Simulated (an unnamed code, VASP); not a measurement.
# AsRu: VASP beside the unnamed code, part 2 of 2

Wanted: the spread between two codes on one cell, functional and k mesh.

VASP 6.6.1 and the unnamed code.

So far. Step 3 (VASP: band structure, LDA): The run ends at a pressure of -6.84 GPa, with forces up to 0.16 eV/Å.

### 4. Side by side

Known differences besides the PAW data sets themselves: the two LDA forms differ slightly; the data sets hold 124 valence electrons in the unnamed code (default PAW (the set named soft_2) files) and 76 in VASP; the cutoff is 420 eV in the unnamed code and 400 eV in VASP; the unnamed code makes its cores anew for this functional, VASP keeps those of its PBE data sets. Total energies have different zeros and are not compared.

The two programs side by side:

| quantity | unnamed code | VASP | difference |
| --- | --- | --- | --- |
| pressure (GPa) | -7.69 | -6.84 | -0.85 |

Forces (eV/Å; atoms numbered as in POSCAR):

| atom | unnamed code x, y, z | VASP x, y, z |
| --- | --- | --- |
| As1 | 0.132, 0.000, 0.039 | 0.121, 0.000, 0.035 |
| As2 | -0.132, 0.000, -0.039 | -0.121, 0.000, -0.035 |
| As3 | 0.132, 0.000, -0.039 | 0.121, 0.000, -0.035 |
| As4 | -0.132, 0.000, 0.039 | -0.121, 0.000, 0.035 |
| Ru5 | 0.117, 0.000, -0.062 | 0.140, 0.000, -0.074 |
| Ru6 | -0.117, 0.000, 0.062 | -0.140, 0.000, 0.074 |
| Ru7 | 0.117, 0.000, 0.062 | 0.140, 0.000, 0.074 |
| Ru8 | -0.117, 0.000, -0.062 | -0.140, 0.000, -0.074 |

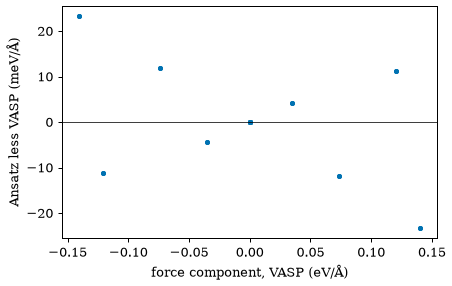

Difference of the force components against their size.

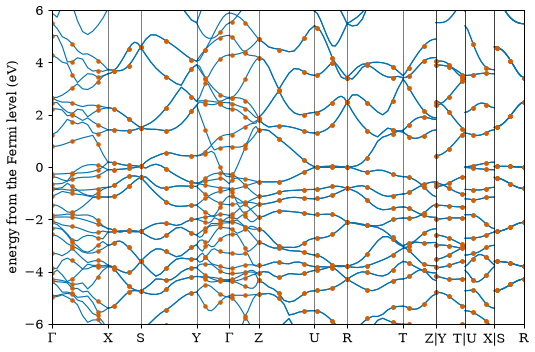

Bands from VASP (lines) and levels from the unnamed code (dots). Dots without a line are higher empty bands that the VASP plot leaves out.

The forces differ by 12 meV/Å r.m.s., which is 14.2 % of the r.m.s. force of 0.08 eV/Å (both taken over all components). Levels from 3 eV below to 2 eV above the Fermi level differ by 8 meV r.m.s. and 28 meV at most; each VASP level is matched to the nearest of the unnamed code, which flatters the figure a little.

### 5. VASP: band structure, PBEsol

The same path points are solved in both programs, so levels can be compared one by one.

INCAR

```
SYSTEM = AsRu
PREC = Accurate
ENCUT = 400
EDIFF = 1E-06
NELM = 100
ISMEAR = 0
SIGMA = 0.02
LREAL = .FALSE.
ALGO = Normal
GGA = PS
NBANDS = 59
LASPH = .TRUE.
LORBIT = 11
LWAVE = .FALSE.
LCHARG = .FALSE.
KPAR = 2
NCORE = 4
```

POSCAR

```
AsRu
1.0
    5.7315034000      0.0000000000      0.0000000000
    0.0000000000      3.3427781800      0.0000000000
    0.0000000000      0.0000000000      6.3686909200
As Ru
4 4
Direct
    0.6962201500      0.2500000000      0.0699048100
    0.3037798500      0.7500000000      0.9300951900
    0.1962201500      0.2500000000      0.4300951900
    0.8037798500      0.7500000000      0.5699048100
    0.4945708900      0.2500000000      0.7044635600
    0.5054291100      0.7500000000      0.2955364400
    0.9945708900      0.2500000000      0.7955364400
    0.0054291100      0.7500000000      0.2044635600
```

KPOINTS

```
Automatic mesh
0
Gamma
3 4 2
0 0 0
```

KPOINTS_OPT

```
Line mode
12
Line-mode
Reciprocal
  0.00000000   0.00000000   0.00000000 GAMMA
  0.00000000  -0.50000000   0.00000000 X

  0.00000000  -0.50000000   0.00000000 X
 -0.50000000  -0.50000000   0.00000000 S

 -0.50000000  -0.50000000   0.00000000 S
 -0.50000000   0.00000000   0.00000000 Y

 -0.50000000   0.00000000   0.00000000 Y
  0.00000000   0.00000000   0.00000000 GAMMA

  0.00000000   0.00000000   0.00000000 GAMMA
  0.00000000   0.00000000  -0.50000000 Z

  0.00000000   0.00000000  -0.50000000 Z
  0.00000000  -0.50000000  -0.50000000 U

  0.00000000  -0.50000000  -0.50000000 U
 -0.50000000  -0.50000000  -0.50000000 R

 -0.50000000  -0.50000000  -0.50000000 R
 -0.50000000   0.00000000  -0.50000000 T

 -0.50000000   0.00000000  -0.50000000 T
  0.00000000   0.00000000  -0.50000000 Z

 -0.50000000   0.00000000   0.00000000 Y
 -0.50000000   0.00000000  -0.50000000 T

  0.00000000  -0.50000000  -0.50000000 U
  0.00000000  -0.50000000   0.00000000 X

 -0.50000000  -0.50000000   0.00000000 S
 -0.50000000  -0.50000000  -0.50000000 R
```

Potentials, in the order of the species: As and Ru_pv (PBE family, release 64).

Launch:

```console
mpirun -np 8 vasp_std
```

Numbers of over 12 decimals in the logs are rounded to 6 here.

Output:

```text
[banner, memory and clock lines left out]
running    8 mpi-ranks, on    1 nodes
[...]
[... a notice as in an earlier step ...]

 LDA part: xc-table for (Slater+PW92), standard interpolation
 POSCAR, INCAR and KPOINTS ok, starting setup
[...]
entering main loop
       N       E                     dE             d eps       ncg     rms          rms(c)
DAV:   1     0.675279113620E+03    0.67528E+03   -0.36014E+04  1512   0.106E+03
DAV:   2    -0.358902604722E+02   -0.71117E+03   -0.67962E+03  1548   0.352E+02
DAV:   3    -0.646205524431E+02   -0.28730E+02   -0.28090E+02  1634   0.712E+01
DAV:   4    -0.649949889262E+02   -0.37444E+00   -0.37376E+00  1632   0.734E+00
[...]
DAV:  12    -0.631456881602E+02   -0.21363E-05   -0.16462E-05  1736   0.162E-02    0.734E-03
DAV:  13    -0.631456864590E+02    0.17012E-05   -0.28157E-06  1386   0.819E-03    0.318E-03
DAV:  14    -0.631456862164E+02    0.24258E-06   -0.16452E-07   840   0.186E-03
   1 F= -.63145686E+02 E0= -.63143342E+02  d E =-.468793E-02
 Start KPOINTS_OPT (optional k-point list driver)
k-point batch [1-12\144]
       N       E                     dE             ncg
DAV:   1     0.258014171014E+04   -0.11567E+05     1552
DAV:   2    -0.584085022234E+04   -0.84210E+04     1548
DAV:   3    -0.618996666156E+04   -0.34912E+03     1629
DAV:   4    -0.619469649960E+04   -0.47298E+01     1728
DAV:   5    -0.619482934149E+04   -0.13284E+00     1989
DAV:   6    -0.619483356841E+04   -0.42269E-02     1792
DAV:   7    -0.619483362587E+04   -0.57461E-04     1877
DAV:   8    -0.619483362804E+04   -0.21687E-05     1112
DAV:   9    -0.619483362827E+04   -0.22410E-06     1069
[...]
k-point batch [133-144\144]
       N       E                     dE             ncg
DAV:   1     0.242338022444E+04   -0.26501E+05     1536
DAV:   2    -0.583939456876E+04   -0.82628E+04     1551
DAV:   3    -0.617956831466E+04   -0.34017E+03     1658
DAV:   4    -0.618385862218E+04   -0.42903E+01     1628
DAV:   5    -0.618396981162E+04   -0.11119E+00     1935
DAV:   6    -0.618397355437E+04   -0.37427E-02     1776
DAV:   7    -0.618397359975E+04   -0.45380E-04     1792
DAV:   8    -0.618397360003E+04   -0.28351E-06     1072
```

From OUTCAR (step 5):

```text
  Total       -3.8555785     -2.1688553     -2.7830865      0.0000000      0.0000000      0.0000000
  in kB      -50.6260270    -28.4783540    -36.5435731      0.0000000      0.0000000      0.0000000
  external PRESSURE =     -38.5493180 kB  Pullay stress =       0.0000000 kB

 POSITION                                       TOTAL-FORCE (eV/Angst)
 -----------------------------------------------------------------------------------
      3.99039      0.83569      0.44520         0.039124      0.000000      0.001551
      1.74112      2.50708      5.92349        -0.039124      0.000000     -0.001551
      1.12464      0.83569      2.73914         0.039124      0.000000     -0.001551
      4.60687      2.50708      3.62955        -0.039124      0.000000      0.001551
      2.83463      0.83569      4.48651         0.152761      0.000000     -0.097368
      2.89687      2.50708      1.88218        -0.152761     -0.000000      0.097368
      5.70039      0.83569      5.06653         0.152761     -0.000000      0.097368
      0.03112      2.50708      1.30217        -0.152761     -0.000000     -0.097368
 -----------------------------------------------------------------------------------
    total drift:                               -0.000000     -0.000000     -0.000000

  FREE ENERGIE OF THE ION-ELECTRON SYSTEM (eV)
  ---------------------------------------------------
  free  energy   TOTEN  =       -63.1456862164 eV

  energy  without entropy=      -63.1409982814  energy(sigma->0) =      -63.14334225

[... 2 parts as in an earlier step ...]

[... 1 further part left out ...]
[key lines of the parts left out:]
E-fermi :   9.6849
```

The run ends at a pressure of -3.85 GPa, with forces up to 0.18 eV/Å.

### 6. The unnamed code: band structure, PBEsol

The same cell, functional, mesh and smearing now go to the unnamed code, which takes its cutoff from its data sets.

input.yaml

```yaml
crystal:
  lattice:
    - [5.7315034, 0.0, 0.0]
    - [0.0, 3.34277818, 0.0]
    - [0.0, 0.0, 6.36869092]
  atoms:
    - { symbol: As, position: [0.69622015, 0.25, 0.06990481] }
    - { symbol: As, position: [0.30377985, 0.75, 0.93009519] }
    - { symbol: As, position: [0.19622015, 0.25, 0.43009519] }
    - { symbol: As, position: [0.80377985, 0.75, 0.56990481] }
    - { symbol: Ru, position: [0.49457089, 0.25, 0.70446356] }
    - { symbol: Ru, position: [0.50542911, 0.75, 0.29553644] }
    - { symbol: Ru, position: [0.99457089, 0.25, 0.79553644] }
    - { symbol: Ru, position: [0.00542911, 0.75, 0.20446356] }
hamiltonian:
  xc: pbesol
  pseudopotentials: { kind: paw }
kpoints:
  mp_grid: { grid: [3, 4, 2] }
  band_path:
    path:
      - [0.0, 0.0, 0.0]
      - [0.0, -0.18182, 0.0]
      - [0.0, -0.40909, 0.0]
      - [-0.09091, -0.5, 0.0]
      - [-0.31818, -0.5, 0.0]
      - [-0.5, -0.5, 0.0]
      - [-0.5, -0.27273, 0.0]
      - [-0.5, -0.04545, 0.0]
      - [-0.36364, 0.0, 0.0]
      - [-0.13636, 0.0, 0.0]
      - [0.0, 0.0, -0.04545]
      - [0.0, 0.0, -0.27273]
      - [0.0, 0.0, -0.5]
      - [0.0, -0.18182, -0.5]
      - [0.0, -0.40909, -0.5]
      - [-0.04545, -0.5, -0.5]
      - [-0.27273, -0.5, -0.5]
      - [-0.5, -0.5, -0.5]
      - [-0.5, -0.31818, -0.5]
      - [-0.5, -0.09091, -0.5]
      - [-0.40909, 0.0, -0.5]
      - [-0.18182, 0.0, -0.5]
      - [-0.5, 0.0, 0.0]
      - [-0.5, 0.0, -0.22727]
      - [-0.5, 0.0, -0.45455]
      - [0.0, -0.5, -0.36364]
      - [0.0, -0.5, -0.13636]
      - [-0.5, -0.5, -0.04545]
      - [-0.5, -0.5, -0.27273]
      - [-0.5, -0.5, -0.5]
    npoints: 1
scf:
  occupations: { method: gaussian, width: 0.02 }
  n_extra_bands: 10
output:
  forces: true
  stress: true
  eigenvalues: true
```

Launch:

```console
dft run input.yaml --threads 4 --pin off --max-ram 9216MiB --backend cpu --events-out ev --progress --plain --runs-dir out
```

Output:

```text
[...]
Crystal: 8 atoms, lattice volume = 122.019 Å³
Basis set: ecut = 420 eV, 2401 PW (Γ), exchange–correlation on 80×48×90 points (8 copies of the dense FFT grid, shifted against one another)
Bands: 72, of which v1, the nominal top of the filled ones, is band 62 counted from 1 (61 counted from 0)
Symmetry: 8 space group operations
[...]
k-points: 12 of 24
[...]
k-point 0: bands = [... 58 lower, 17.3069, 17.3527, 17.5271, 17.7932, 17.8920, 18.9590, 19.4299, 20.3949, ... 6 higher]
  k-point 1: bands = [... 58 lower, 17.0355, 17.0355, 17.5896, 17.5896, 19.5926, 19.5926, 19.9957, 19.9957, ... 6 higher]
  k-point 2: bands = [... 58 lower, 17.2114, 17.2748, 17.7655, 17.9348, 18.1410, 19.2620, 19.8339, 20.0030, ... 6 higher]
  k-point 11: bands = [... 58 lower, 17.4243, 17.4243, 18.1571, 18.1571, 18.1993, 18.1993, 19.9583, 19.9583, ... 6 higher]
[key lines of the parts left out:]
SCF converged after 7 iterations
Free energy (F): -42520.153591 eV
Fermi energy:    18.168902 eV
P = ⅓ Tr σ = -3.8453 GPa (-38.453 kbar)
```

It took 3.9 s on 4 threads of Arm Neoverse V1, shared host; peak memory 0.54 GiB.

### 7. Differences

The two programs side by side:

| quantity | unnamed code | VASP | difference |
| --- | --- | --- | --- |
| pressure (GPa) | -3.85 | -3.85 | +0.01 |

Forces (eV/Å; atoms numbered as in POSCAR):

| atom | unnamed code x, y, z | VASP x, y, z |
| --- | --- | --- |
| As1 | 0.041, 0.000, 0.002 | 0.039, 0.000, 0.002 |
| As2 | -0.041, 0.000, -0.002 | -0.039, 0.000, -0.002 |
| As3 | 0.041, 0.000, -0.002 | 0.039, 0.000, -0.002 |
| As4 | -0.041, 0.000, 0.002 | -0.039, 0.000, 0.002 |
| Ru5 | 0.145, 0.000, -0.092 | 0.153, 0.000, -0.097 |
| Ru6 | -0.145, 0.000, 0.092 | -0.153, 0.000, 0.097 |
| Ru7 | 0.145, 0.000, 0.092 | 0.153, 0.000, 0.097 |
| Ru8 | -0.145, 0.000, -0.092 | -0.153, 0.000, -0.097 |

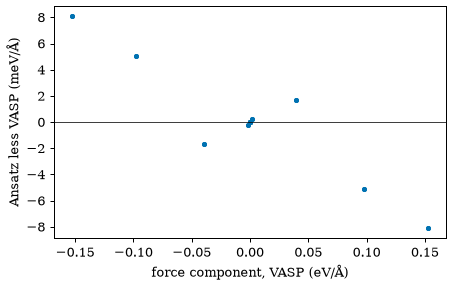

Difference of the force components against their size.

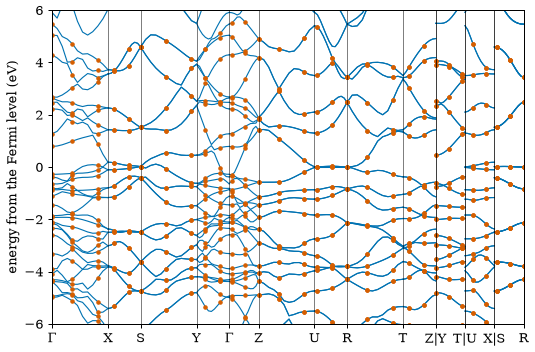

Bands from VASP (lines) and levels from the unnamed code (dots). Dots without a line are higher empty bands that the VASP plot leaves out.

The forces differ by 4.0 meV/Å r.m.s., which is 5.2 % of the r.m.s. force of 0.08 eV/Å (both taken over all components). Levels from 3 eV below to 2 eV above the Fermi level differ by 2 meV r.m.s. and 11 meV at most; each VASP level is matched to the nearest of the unnamed code, which flatters the figure a little. The unnamed code's pressure holds a Pulay correction of 0.04 GPa; VASP's holds none.

### 8. VASP: band structure, r2SCAN

Levels along a path test the potential and the projectors away from the mesh points.

INCAR, as its differences from that of step 5:

```diff
@@ -9,5 +9,5 @@
 ALGO = Normal
-GGA = PS
+METAGGA = R2SCAN
+LASPH = .TRUE.
 NBANDS = 59
-LASPH = .TRUE.
 LORBIT = 11
```

POSCAR is that of step 5.

KPOINTS is that of step 5.

KPOINTS_OPT is that of step 5.

Launch:

```console
mpirun -np 8 vasp_std
```

Output:

```text
[banner, memory and clock lines left out]
running    8 mpi-ranks, on    1 nodes
[...]
[... a notice as in an earlier step ...]

 LDA part: xc-table for (None), standard interpolation
 POSCAR, INCAR and KPOINTS ok, starting setup
[...]
entering main loop
       N       E                     dE             d eps       ncg     rms          rms(c)
DAV:   1     0.584485956902E+03    0.58449E+03   -0.37138E+04  1512   0.109E+03
DAV:   2    -0.154392950212E+03   -0.73888E+03   -0.70646E+03  1548   0.365E+02
DAV:   3    -0.184206542854E+03   -0.29814E+02   -0.29164E+02  1634   0.740E+01
DAV:   4    -0.184615558374E+03   -0.40902E+00   -0.40818E+00  1696   0.770E+00
[...]
DAV:  11    -0.162774485533E+03   -0.89458E-06   -0.27007E-04  1682   0.954E-02    0.199E-02
DAV:  12    -0.162774486555E+03   -0.10215E-05   -0.26129E-05  1842   0.246E-02    0.589E-03
DAV:  13    -0.162774486422E+03    0.13283E-06   -0.12161E-06  1170   0.541E-03
   1 F= -.16277449E+03 E0= -.16277338E+03  d E =-.221608E-02
 Start KPOINTS_OPT (optional k-point list driver)
k-point batch [1-12\144]
       N       E                     dE             ncg
DAV:   1     0.245311316794E+04   -0.11694E+05     1536
DAV:   2    -0.633636937539E+04   -0.87895E+04     1548
DAV:   3    -0.669796150372E+04   -0.36159E+03     1636
DAV:   4    -0.670314544890E+04   -0.51839E+01     1808
DAV:   5    -0.670327354639E+04   -0.12810E+00     1864
DAV:   6    -0.670327913291E+04   -0.55865E-02     1776
DAV:   7    -0.670327930016E+04   -0.16725E-03     1776
DAV:   8    -0.670327930319E+04   -0.30289E-05     1290
DAV:   9    -0.670327930326E+04   -0.76955E-07     1176
[...]
k-point batch [133-144\144]
       N       E                     dE             ncg
DAV:   1     0.227752190607E+04   -0.26647E+05     1536
DAV:   2    -0.633336550824E+04   -0.86109E+04     1548
DAV:   3    -0.668589171426E+04   -0.35253E+03     1655
DAV:   4    -0.669061686270E+04   -0.47251E+01     1690
DAV:   5    -0.669073018785E+04   -0.11333E+00     1928
DAV:   6    -0.669073401958E+04   -0.38317E-02     1856
DAV:   7    -0.669073410676E+04   -0.87188E-04     1712
DAV:   8    -0.669073410721E+04   -0.44219E-06     1181
```

Parts of OUTCAR (step 8):

```text
  Total       -1.3738937      1.2119553     -1.2409126     -0.0000000      0.0000000      0.0000000
  in kB      -18.0400366     15.9136906    -16.2939173     -0.0000000      0.0000000      0.0000000
  external PRESSURE =      -6.1400877 kB  Pullay stress =       0.0000000 kB

 POSITION                                       TOTAL-FORCE (eV/Angst)
 -----------------------------------------------------------------------------------
      3.99039      0.83569      0.44520         0.015041      0.000000      0.044721
      1.74112      2.50708      5.92349        -0.015041      0.000000     -0.044721
      1.12464      0.83569      2.73914         0.015041      0.000000     -0.044721
      4.60687      2.50708      3.62955        -0.015041      0.000000      0.044721
      2.83463      0.83569      4.48651         0.104918      0.000000      0.060673
      2.89687      2.50708      1.88218        -0.104918      0.000000     -0.060673
      5.70039      0.83569      5.06653         0.104918     -0.000000     -0.060673
      0.03112      2.50708      1.30217        -0.104918     -0.000000      0.060673
 -----------------------------------------------------------------------------------
    total drift:                               -0.000000     -0.000000     -0.000000

  FREE ENERGIE OF THE ION-ELECTRON SYSTEM (eV)
  ---------------------------------------------------
  free  energy   TOTEN  =      -162.7744864218 eV

  energy  without entropy=     -162.7722703432  energy(sigma->0) =     -162.77337838

[... 2 parts as in an earlier step ...]

[... 1 further part left out ...]
[key lines of the parts left out:]
E-fermi :   9.7293
```

The run ends at a pressure of -0.61 GPa, with forces up to 0.12 eV/Å.

### 9. The unnamed code: band structure, r2SCAN

The same cell, functional, mesh and smearing now go to the unnamed code, which takes its cutoff from its data sets.

input.yaml, as its differences from that of step 6:

```diff
@@ -15,3 +15,3 @@
 hamiltonian:
-  xc: pbesol
+  xc: r2scan
   pseudopotentials: { kind: paw }
```

Launch:

```console
dft run input.yaml --threads 4 --pin off --max-ram 9216MiB --backend cpu --events-out ev --progress --plain --runs-dir out
```

Output:

```text
[...]
Crystal: 8 atoms, lattice volume = 122.019 Å³
Basis set: ecut = 500 eV, 3075 PW (Γ), exchange–correlation on 180×100×192 points (64 copies of the dense FFT grid, shifted against one another)
Bands: 72, of which v1, the nominal top of the filled ones, is band 62 counted from 1 (61 counted from 0)
Symmetry: 8 space group operations
[...]
k-points: 12 of 24
[...]
k-point 0: bands = [... 58 lower, 17.1969, 17.3115, 17.5177, 17.7206, 17.8854, 19.0849, 19.5999, 20.6506, ... 6 higher]
  k-point 1: bands = [... 58 lower, 17.0007, 17.0007, 17.5180, 17.5180, 19.7649, 19.7649, 20.1268, 20.1268, ... 6 higher]
  k-point 2: bands = [... 58 lower, 17.1358, 17.2861, 17.7816, 17.9069, 18.1717, 19.3954, 20.0012, 20.2063, ... 6 higher]
  k-point 11: bands = [... 58 lower, 17.4017, 17.4017, 18.1968, 18.1968, 18.2482, 18.2482, 20.0975, 20.0975, ... 6 higher]
[key lines of the parts left out:]
SCF converged after 8 iterations
Free energy (F): -43023.364305 eV
Fermi energy:    18.215792 eV
P = ⅓ Tr σ = -0.5751 GPa (-5.751 kbar)
```

Run time: 8.3 s. Hardware: 4 threads; peak memory 0.79 GiB; 32 s of CPU time.

### 10. Comparison

What differs besides the data sets and the points named for the pairs above, as far as they apply: VASP keeps PBE cores, the unnamed code makes them for the functional; the cutoff is 500 eV in the unnamed code and 400 eV in VASP. Total energies have different zeros and are not compared.

Both answers:

| quantity | unnamed code | VASP | difference |
| --- | --- | --- | --- |
| pressure (GPa) | -0.58 | -0.61 | +0.04 |

Forces (eV/Å; atoms numbered as in POSCAR):

| atom | unnamed code x, y, z | VASP x, y, z |
| --- | --- | --- |
| As1 | 0.022, 0.000, 0.045 | 0.015, 0.000, 0.045 |
| As2 | -0.022, 0.000, -0.045 | -0.015, 0.000, -0.045 |
| As3 | 0.022, 0.000, -0.045 | 0.015, 0.000, -0.045 |
| As4 | -0.022, 0.000, 0.045 | -0.015, 0.000, 0.045 |
| Ru5 | 0.113, 0.000, 0.067 | 0.105, 0.000, 0.061 |
| Ru6 | -0.113, 0.000, -0.067 | -0.105, 0.000, -0.061 |
| Ru7 | 0.113, 0.000, -0.067 | 0.105, 0.000, -0.061 |
| Ru8 | -0.113, 0.000, 0.067 | -0.105, 0.000, 0.061 |

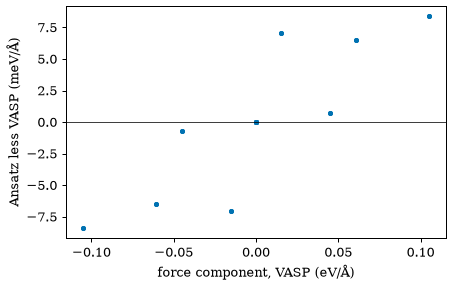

Difference of the force components against their size.

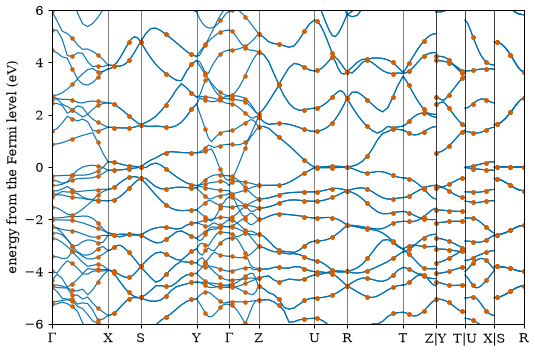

Bands from VASP (lines) and levels from the unnamed code (dots). Dots without a line are higher empty bands that the VASP plot leaves out.

The forces differ by 5.2 meV/Å r.m.s., which is 9.8 % of the r.m.s. force of 0.05 eV/Å (both taken over all components). Levels from 3 eV below to 2 eV above the Fermi level differ by 4 meV r.m.s. and 9 meV at most; each VASP level is matched to the nearest of the unnamed code, which flatters the figure a little. The unnamed code's pressure holds a Pulay correction of 0.08 GPa; VASP's holds none.

### 11. What came out

```json
{
  "r.m.s. difference of levels near the Fermi level (band structure, LDA)": "8.3 meV",
  "r.m.s. force difference (band structure, LDA)": "12 meV/Å",
  "difference in pressure (band structure, LDA)": "-0.85 GPa",
  "r.m.s. difference of levels near the Fermi level (band structure, PBEsol)": "2.4 meV",
  "r.m.s. difference of levels near the Fermi level (band structure, r2SCAN)": "3.7 meV"
}
```

What this shows: The r.m.s. force difference is 12 meV/Å (band structure, LDA), at about the 12 meV/Å picked in this series as the mark of a large difference. 1 further run on this material is not shown. How closely two codes agree says nothing of how well the functional describes the real material.

[Lines on the potential files, build, host, timing and source positions are cut from VASP's logs without a mark.]

[Logs are printed without paths, hosts, clocks, repeated set-up lines and the standing remarks that a program may print on its own settings, such as how far it seeks lower states.]

[Hosts, paths, dates, database ids (printed as entryN), source tags and the programs' standing remarks are cut or masked in the printed files.]
